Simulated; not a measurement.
# The band structure of TiS₂

A single layer of TiS₂ with a hexagonal cell, 2.8 Å from its lowest to its highest nuclei, with a = 3.412 Å in the plane. These bands were computed with PBE (a plane-wave cutoff of 420 eV and 18 × 18 × 1 k-points). Zero is the top of the valence band.

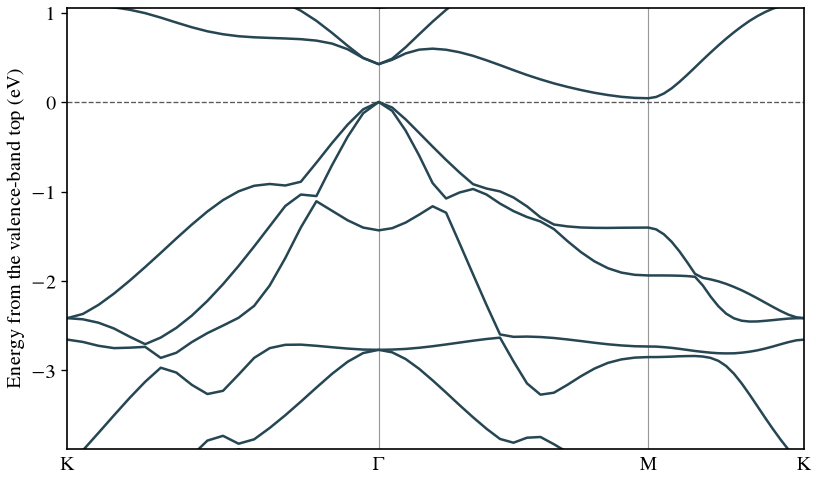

## Questions

1. Where on the path does the valence band peak?
2. Where does the lowest empty state lie?
3. Is the gap on this path direct, and how large is it?

## Answers

1. At Γ.
2. At M.
3. Indirect, 0.04 eV; the smallest vertical gap is 0.42 eV.

Run time: 8.9 s on 4 threads of Arm Neoverse N1, shared host (SCF, bands and DOS, PBE, TiS2, 3 atoms, k-mesh 18×18×1, cutoff 420 eV).
